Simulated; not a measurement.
# Ru4C: the cost of one run

Method: DFT LDA, scalar-relativistic, plane waves, PAW.

4 further runs of the same task are left out: 4 set aside as unsound or not needed. Runs told in other sessions of the task aren't counted.

### Step 1. The structure to begin with

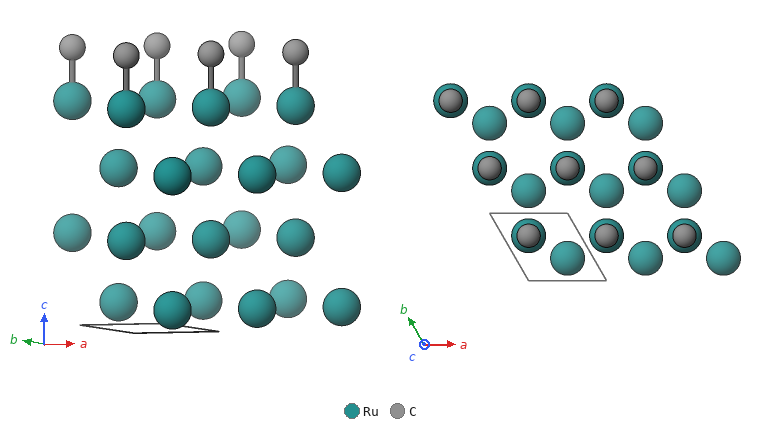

The starting structure, seen from the side (left, normal up) and from above (right) (ruthenium teal, carbon grey; 3×3 surface cells (two deep in side views), with atoms on the cell's edges repeated; the outline under the slab is one cell, and the vacuum is left out).

Coordinates:

```
Ru C
1.0
     2.67406    0.00000    0.00000
    -1.33703    2.31580    0.00000
     0.00000    0.00000   23.26220
Ru C
4 1
Direct
  0.66667 0.33333 0.17195
  0.33333 0.66667 0.26280
  0.66667 0.33333 0.35328
  0.33333 0.66667 0.44115
  0.33333 0.66667 0.51337
```

This is the geometry of the first run shown, built on a cell relaxed beforehand with the same method.

### Step 2. What is varied

Atoms count from 1 in the order of the input.

C is moved along a line over the surface and along the normal, above a rigid substrate.

- position of C5 along the first surface vector, from above Ru4: 6 values from 0.00 to 2.23 Å, periodic
- height of C5 above the plane of Ru4: 7 values from 1.33 to 3.97 Å

Nothing else is relaxed. Points are written as (first, second).

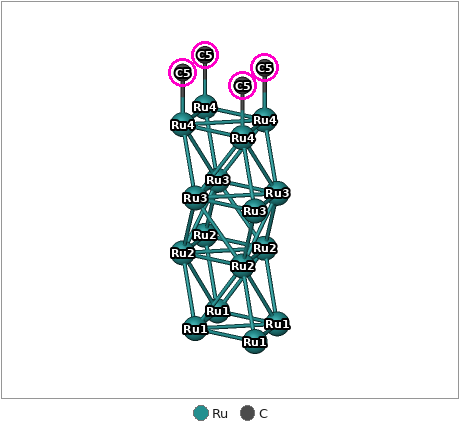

The geometry at (0.00 Å, 1.68 Å). Rings mark the moved atoms.

### Step 3. The run at (0.00 Å, 1.68 Å)

The cell repeats along c, and a dipole correction in the vacuum removes the field between the copies.

File input.yaml:

```yaml
crystal:
  lattice:
    - [2.6740588489, 0.0, 0.0]
    - [-1.3370294244, 2.3158028943, 0.0]
    - [0.0, 0.0, 23.2622039167]
  atoms:
    - { symbol: Ru, position: [0.6666666667, 0.3333333333, 0.1719527528] }
    - { symbol: Ru, position: [0.3333333333, 0.6666666667, 0.2628031512] }
    - { symbol: Ru, position: [0.6666666667, 0.3333333333, 0.3532811882] }
    - { symbol: Ru, position: [0.3333333333, 0.6666666667, 0.4411535534] }
    - { symbol: C, position: [0.3333333333, 0.6666666667, 0.5133737095], spin: 2.0 }
basis:
  ecutwfc: 420
kpoints:
  mp_grid: { grid: [12, 12, 1] }
hamiltonian:
  xc: lda
  pseudopotentials: { kind: paw, paw: { folder: soft_1 } }
scf:
  occupations: { method: gaussian, width: 0.1 }
output:
  forces: true
  eigenvalues: true
  populations: true
magnetization:
  spin_polarized: true
efield:
  axis: 3
  dipole_correction: true
  ramp_width: 0.04
```

On the command line:

```bash
dft run input.yaml --threads 1 --pin off --max-ram 3072MiB --backend cpu --events-out ev --progress --plain --runs-dir out
```

What time and memory should one allow on 1 thread of Arm Neoverse N1, shared host?

About 67 s, with a peak of 0.42 GiB.
